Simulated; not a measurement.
**LaScSi: geometry relaxation (part 1 of 2)**

LaScSi (6 atoms in the cell), computed with DFT PBE, scalar-relativistic, plane waves, PAW, no spin polarisation.

The structure derives from a Materials Project entry. It belongs to a series of runs on one base structure; here: Gd -> La on all its sites, cell and atoms relaxed. Figures and captions count atoms from 1; the log counts them from 0 in places.

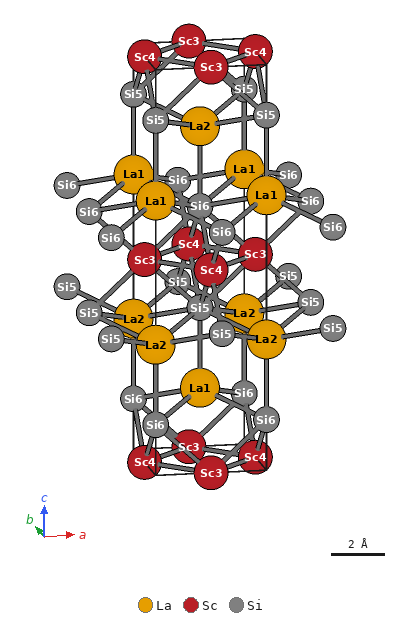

Fig. 1: The starting structure (ball-and-stick view of the cell 2 times as large as that of the calculation, set on its symmetry axes, seen slightly off an axis; bonded neighbours outside the cell are drawn too; atoms are numbered from 1 in the order of the input). An atom can appear more than once, as a periodic image. Near neighbours in the periodic cell (some may lie outside the picture): La has 5 Si at 3.13 to 3.15 Å; Sc has 4 Sc at 3.04 Å and 4 Si at 2.92 Å; Si has 5 La at 3.13 to 3.15 Å and 4 Sc at 2.92 Å.

**The input**
```yaml
crystal:
  lattice:
    - [-2.1460900783, 2.1460900783, 7.9278612269]
    - [2.1460900783, -2.1460900783, 7.9278612269]
    - [2.1460900783, 2.1460900783, -7.9278612269]
  atoms:
    - { symbol: La, position: [0.6777306244, 0.6777306244, 0.0] }
    - { symbol: La, position: [0.3222693756, 0.3222693756, 0.0] }
    - { symbol: Sc, position: [0.0, 0.5, 0.5] }
    - { symbol: Sc, position: [0.5, 0.0, 0.5] }
    - { symbol: Si, position: [0.8751706008, 0.8751706008, 0.0] }
    - { symbol: Si, position: [0.1248293992, 0.1248293992, 0.0] }
basis:
  ecutwfc: 420
kpoints:
  mp_grid: { grid: [6, 6, 6] }
hamiltonian:
  xc: pbe
scf:
  occupations: { method: gaussian, width: 0.1 }
output:
  forces: true
  stress: true
  eigenvalues: true
relax:
  adjacent_minimum: "off"
  f_tol: 0.05
  max_steps: 50
  cell: { stress_tol: 0.5 }
```

Hardware: 8 threads of Arm Neoverse V2, 24 GiB of memory available, shared host.

Launch command:
```bash
dft run input.yaml --threads 8 --pin off --max-ram 14336MiB --backend cpu --events-out ev --progress --plain --runs-dir out
```

**What the program printed**
```
basis.fft_grid_basis auto: the FFT boxes are laid along the combinations [[1, 0, 1], [0, 1, 1], [0, 0, 1]] of the cell's own vectors, 4.292, 4.292 and 8.489 Å long. The dense box has 30×30×60 points. Along the cell's own vectors, as sized, it would have 60×60×60, 4.00 times as many. Of the 16 symmetry operations that the crystal satisfies within crystal.symmetry.tolerance (time reversal apart; of a slab, those that keep its plane) the dense box along the cell's own vectors carries 16, and the one as laid loses 12 of those. basis.fft_grid_basis: typed keeps the cell's own vectors: state it where this run's energies or levels are differenced outside the engine with another run's, or held beside a run that keeps those vectors.
Engine: dft, aarch64-unknown-linux-gnu
Pseudopotentials: kind: paw
Pseudopotential: La, paw, valence charge 11, recommended cutoff 420 eV (normal), La.paw
Pseudopotential: Sc, paw, valence charge 11, recommended cutoff 420 eV (normal), Sc.paw
Pseudopotential: Si, paw, valence charge 4, recommended cutoff 420 eV (normal), Si.paw
Functional definition: PBE
  parameter kappa = 0.804
  parameter beta = 0.06672455060314922
  exchange = pbe_x(kappa = kappa, mu = beta*pi^2/3)
  correlation = pbe_c(beta = beta)
Crystal: 6 atoms, lattice volume = 146.053 Å³
Basis set: ecut = 420 eV, 2843 PW (Γ), FFT grids on a1+a3, a2+a3, a3, exchange–correlation on 60×60×120 points (8 copies of the dense FFT grid, shifted against one another)
Bands: 32, of which v1, the nominal top of the filled ones, is band 26 counted from 1 (25 counted from 0)
Symmetry: 16 space group operations
Space group: I4/mmm (ITA 139), of the structure as read, at distance tolerance 5.3e-5 Å
k-points: 30 of 216
Non-local potential: La, projectors of the file, l = 0: 3, l = 1: 2, l = 2: 2, l = 3: 3
Non-local potential: Sc, projectors of the file, l = 0: 3, l = 1: 2, l = 2: 3, l = 3: 1
Non-local potential: Si, projectors of the file, l = 0: 2, l = 1: 2, l = 2: 2
PAW form: soft (Blöchl's): semilocal exchange-correlation on the pseudo side does not see the compensation charge
PAW one-centre angular grid: La, 590 points (default); XC on 64 Gauss nodes
PAW one-centre angular grid: Sc, 590 points (default); XC on 64 Gauss nodes
PAW one-centre angular grid: Si, 110 points (default); XC on 64 Gauss nodes
Initial density: superposition of atomic densities (neutral atoms: chi_scale 0, normalization atom), corrected by the library's trained network
Initial wavefunctions: pseudopotential atomic-orbital guess
Functional: x = pbe(κ = 0.804, μ = 0.2195149727645171), c = pbe(β = 0.06672455060314922)
SCF iter   1: F=—  HF=-18047.037237 eV  |F-HF|=—  |Δ(HF+E_count)|=         —  Δρ=3.64e-3  dr2=8.03e-2  ethr=1.77e-3  ⟨swp⟩=6.9  Hψ=4723  notcnv=0
preconditioner: auto → Kerker (q_TF=auto, 2.297 Å⁻¹)  [metal: Δε(μ)=0.026 eV  Ē_g=8.565 eV  σ=0.100 eV  W_gap=0.14  n_scr=32 (ndim 8)  ℏωp=17.4 eV  f_vac=0.000  D(μ)=7.88/eV (n_scr^D=62)]
SCF iter   2: F=—  HF=-18047.035641 eV  |F-HF|=—  |Δ(HF+E_count)|=   1.60e-3  Δρ=1.93e-3  dr2=1.25e-2  ethr=1.54e-4  ⟨swp⟩=1.5  Hψ=1222  notcnv=0  defer=1
SCF iter   3: F=—  HF=-18047.034956 eV  |F-HF|=—  |Δ(HF+E_count)|=   6.85e-4  Δρ=5.02e-4  dr2=5.49e-4  ethr=2.41e-5  ⟨swp⟩=2.5  Hψ=1636  notcnv=0  defer=1
SCF iter   4: F=—  HF=-18047.034938 eV  |F-HF|=—  |Δ(HF+E_count)|=   1.85e-5  Δρ=1.02e-4  dr2=2.07e-5  ethr=1.06e-6  ⟨swp⟩=2.0  Hψ=1397  notcnv=0  defer=1
SCF iter   5: F=—  HF=-18047.034908 eV  |F-HF|=—  |Δ(HF+E_count)|=   2.95e-5  Δρ=2.69e-5  dr2=1.62e-6  ethr=3.98e-8  ⟨swp⟩=2.1  Hψ=1264  notcnv=0  defer=1
SCF iter   6: F=-18047.034909 eV  HF=-18047.034909 eV  |F-HF|=1.37e-8  |Δ(HF+E_count)|=   1.87e-7  Δρ=5.13e-6  dr2=5.86e-8  ethr=1.92e-10  ⟨swp⟩=8.4  Hψ=5127  notcnv=0
SCF 1 converged in 6 iterations: F = -18047.034909 eV  dr2 = 5.86e-8
  greatest PAW one-centre occupation: 0.998 electrons in one spin orbital (limit 2), on the Sc atom at site 2 (counted from 0), in its partial waves of l = 0
relax step   1: F+E_penalty+E_count = -18047.03490853 eV  Δ(F+E_penalty+E_count) = +0.000e0 eV  max|allowed force component| = 6.926e-1 eV/Å  Δτ_max = 0.0000 Å  P = +2.463 GPa  Ω = 146.053 Å³  (6 SCF iters, dr2 threshold 1.00e-7 eV, accepted)
Crystal: 6 atoms, lattice volume = 156.853 Å³
Basis set: ecut = 420 eV, 3091 PW (Γ), FFT grids on a1+a3, a2+a3, a3, exchange–correlation on 60×60×120 points (8 copies of the dense FFT grid, shifted against one another)
Initial density: handed on by an earlier stage of this run
Initial wavefunctions: those handed on with the density
SCF iter   1: F=—  HF=-18047.234100 eV  |F-HF|=—  |Δ(HF+E_count)|=         —  Δρ=1.38e-2  dr2=2.70e0  ethr=3.10e-3  ⟨swp⟩=12.5  Hψ=5553  notcnv=0
preconditioner: auto → Kerker (q_TF=auto, 2.270 Å⁻¹)  [metal: Δε(μ)=0.001 eV  Ē_g=8.526 eV  σ=0.100 eV  W_gap=0.01  n_scr=32 (ndim 8)  ℏωp=16.8 eV  f_vac=0.000  D(μ)=8.84/eV (n_scr^D=80)]
SCF iter   2: F=—  HF=-18047.092043 eV  |F-HF|=—  |Δ(HF+E_count)|=   1.42e-1  Δρ=4.58e-3  dr2=3.17e-1  ethr=3.10e-3  ⟨swp⟩=3.2  Hψ=1379  notcnv=0  defer=3
SCF iter   3: F=—  HF=-18047.074231 eV  |F-HF|=—  |Δ(HF+E_count)|=   1.78e-2  Δρ=1.87e-3  dr2=6.47e-3  ethr=6.10e-4  ⟨swp⟩=1.9  Hψ=1038  notcnv=0  defer=4
SCF iter   4: F=—  HF=-18047.074660 eV  |F-HF|=—  |Δ(HF+E_count)|=   4.29e-4  Δρ=4.58e-4  dr2=5.52e-4  ethr=1.24e-5  ⟨swp⟩=2.0  Hψ=1823  notcnv=0  defer=4
SCF iter   5: F=—  HF=-18047.074567 eV  |F-HF|=—  |Δ(HF+E_count)|=   9.28e-5  Δρ=9.68e-5  dr2=2.75e-5  ethr=1.06e-6  ⟨swp⟩=2.4  Hψ=1301  notcnv=0  defer=4
SCF iter   6: F=—  HF=-18047.074569 eV  |F-HF|=—  |Δ(HF+E_count)|=   2.00e-6  Δρ=2.92e-5  dr2=2.91e-6  ethr=5.29e-8  ⟨swp⟩=2.2  Hψ=1488  notcnv=0  defer=4
SCF iter   7: F=-18047.074569 eV  HF=-18047.074569 eV  |F-HF|=1.17e-7  |Δ(HF+E_count)|=   1.28e-7  Δρ=6.48e-6  dr2=2.10e-7  ethr=1.15e-9  ⟨swp⟩=10.8  Hψ=5828  notcnv=0
SCF 2 converged in 7 iterations: F = -18047.074569 eV  dr2 = 2.10e-7
  greatest PAW one-centre occupation: 0.998 electrons in one spin orbital (limit 2), on the Sc atom at site 3 (counted from 0), in its partial waves of l = 0
relax step   2: F+E_penalty+E_count = -18047.07456915 eV  Δ(F+E_penalty+E_count) = -3.966e-2 eV  max|allowed force component| = 5.082e-1 eV/Å  Δτ_max = 0.1856 Å  P = -1.469 GPa  Ω = 156.853 Å³  energy of the carried Pulay correction = -1.087e-3 eV  (7 SCF iters, dr2 threshold 6.00e-7 eV, accepted)
Crystal: 6 atoms, lattice volume = 152.833 Å³
Basis set: ecut = 420 eV, 2987 PW (Γ), FFT grids on a1+a3, a2+a3, a3, exchange–correlation on 60×60×120 points (8 copies of the dense FFT grid, shifted against one another)
iter 1 solved again at ethr=5.12e-4 eV; its pass at ethr=3.10e-3 eV (dr2=2.66e-1 eV) is discarded
SCF iter   1: F=—  HF=-18047.163161 eV  |F-HF|=—  |Δ(HF+E_count)|=         —  Δρ=4.47e-3  dr2=2.65e-1  ethr=5.12e-4  ⟨swp⟩=1.0  Hψ=5993  notcnv=0
preconditioner: auto → Kerker (q_TF=auto, 2.280 Å⁻¹)  [metal: Δε(μ)=0.033 eV  Ē_g=8.605 eV  σ=0.100 eV  W_gap=0.18  n_scr=32 (ndim 8)  ℏωp=17.0 eV  f_vac=0.000  D(μ)=7.58/eV (n_scr^D=62)]
SCF iter   2: F=—  HF=-18047.150139 eV  |F-HF|=—  |Δ(HF+E_count)|=   1.30e-2  Δρ=2.50e-3  dr2=1.47e-2  ethr=5.10e-4  ⟨swp⟩=3.2  Hψ=1293  notcnv=0
SCF iter   3: F=—  HF=-18047.148652 eV  |F-HF|=—  |Δ(HF+E_count)|=   1.49e-3  Δρ=1.14e-3  dr2=2.75e-3  ethr=2.84e-5  ⟨swp⟩=2.0  Hψ=1117  notcnv=0
SCF iter   4: F=—  HF=-18047.148150 eV  |F-HF|=—  |Δ(HF+E_count)|=   5.02e-4  Δρ=2.23e-4  dr2=9.16e-5  ethr=5.28e-6  ⟨swp⟩=2.0  Hψ=1702  notcnv=0
SCF iter   5: F=—  HF=-18047.148058 eV  |F-HF|=—  |Δ(HF+E_count)|=   9.17e-5  Δρ=3.95e-5  dr2=4.67e-6  ethr=1.76e-7  ⟨swp⟩=2.0  Hψ=1655  notcnv=0
SCF iter   6: F=-18047.148058 eV  HF=-18047.148058 eV  |F-HF|=1.49e-7  |Δ(HF+E_count)|=   4.01e-8  Δρ=1.49e-5  dr2=5.25e-7  ethr=1.15e-9  ⟨swp⟩=10.3  Hψ=5827  notcnv=0
SCF 3 converged in 6 iterations: F = -18047.148058 eV  dr2 = 5.25e-7
relax step   3: F+E_penalty+E_count = -18047.14805782 eV  Δ(F+E_penalty+E_count) = -7.349e-2 eV  max|allowed force component| = 2.299e-2 eV/Å  Δτ_max = 0.0773 Å  P = -0.279 GPa  Ω = 152.833 Å³  energy of the carried Pulay correction = -6.917e-4 eV  (6 SCF iters, dr2 threshold 6.00e-7 eV, accepted)
Initial wavefunctions: pseudopotential atomic-orbital guess (no wavefunctions were taken with the density)
iter 1 solved again at ethr=2.22e-7 eV; its pass at ethr=3.10e-3 eV (dr2=1.16e-4 eV) is discarded
SCF iter   1: F=—  HF=-18047.148905 eV  |F-HF|=—  |Δ(HF+E_count)|=         —  Δρ=4.61e-5  dr2=9.14e-7  ethr=2.22e-7  ⟨swp⟩=3.6  Hψ=7842  notcnv=0
preconditioner: auto → Kerker (q_TF=auto, 2.280 Å⁻¹)  [metal: Δε(μ)=0.048 eV  Ē_g=8.582 eV  σ=0.100 eV  W_gap=0.26  n_scr=32 (ndim 8)  ℏωp=17.0 eV  f_vac=0.000  D(μ)=8.65/eV (n_scr^D=80)]
SCF iter   2: F=—  HF=-18047.148817 eV  |F-HF|=—  |Δ(HF+E_count)|=   8.77e-5  Δρ=2.47e-5  dr2=3.81e-7  ethr=1.76e-9  ⟨swp⟩=2.3  Hψ=1721  notcnv=0
SCF iter   3: F=—  HF=-18047.148818 eV  |F-HF|=—  |Δ(HF+E_count)|=   4.85e-7  Δρ=2.72e-6  dr2=1.85e-8  ethr=7.33e-10  ⟨swp⟩=3.0  Hψ=1887  notcnv=0
iter 4 did not close the SCF: its close was put off for the readings that it lacked (scf_convergence_deferred on its scf_iter line)
SCF iter   4: F=-18047.148818 eV  HF=-18047.148818 eV  |F-HF|=4.26e-10  |Δ(HF+E_count)|=   1.63e-9  Δρ=1.04e-6  dr2=2.71e-9  ethr=3.55e-11  ⟨swp⟩=2.2  Hψ=1571  notcnv=0
iter 5 did not close the SCF: its close was put off for the readings that it lacked (scf_convergence_deferred on its scf_iter line)
SCF iter   5: F=-18047.148818 eV  HF=-18047.148818 eV  |F-HF|=1.46e-11  |Δ(HF+E_count)|=  2.04e-10  Δρ=1.80e-7  dr2=2.86e-11  ethr=5.21e-12  ⟨swp⟩=2.2  Hψ=1447  notcnv=0
SCF iter   6: F=-18047.148818 eV  HF=-18047.148818 eV  |F-HF|=7.28e-12  |Δ(HF+E_count)|=  1.46e-11  Δρ=4.43e-8  dr2=6.67e-12  ethr=1.00e-12  ⟨swp⟩=3.9  Hψ=3069  notcnv=0
SCF 4 converged in 6 iterations: F = -18047.148818 eV  dr2 = 6.67e-12
relax step   4: F+E_penalty+E_count = -18047.14881772 eV  Δ(F+E_penalty+E_count) = -7.599e-4 eV  max|allowed force component| = 2.310e-2 eV/Å  Δτ_max = 0.0000 Å  P = -0.276 GPa  Ω = 152.833 Å³  stress off target by 3.45e-1 GPa  SCF on the basis re-selected at this cell (its energy is not comparable with the rows above)  (6 SCF iters)
```

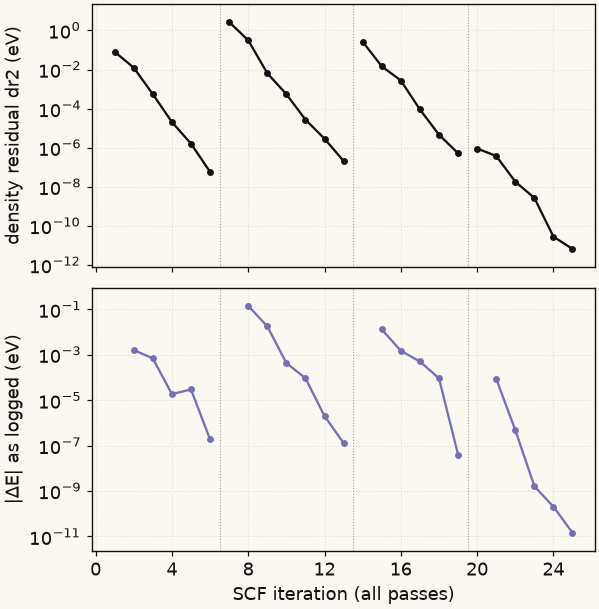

Fig. 2: Convergence of the self-consistent field: density residual dr2 and size of the energy change against the SCF iteration. The dotted lines part the SCF passes of the relaxation: geometry steps, rejected trials and re-solves on a re-selected basis. The passes take 6, 7, 6 and 6 iterations.

Cost: the PBE cell relaxation behind this (6 atoms in its input) took 5.5 s of wall time on 8 threads of Arm Neoverse V2. The machine was shared with other jobs. The program was a development build.
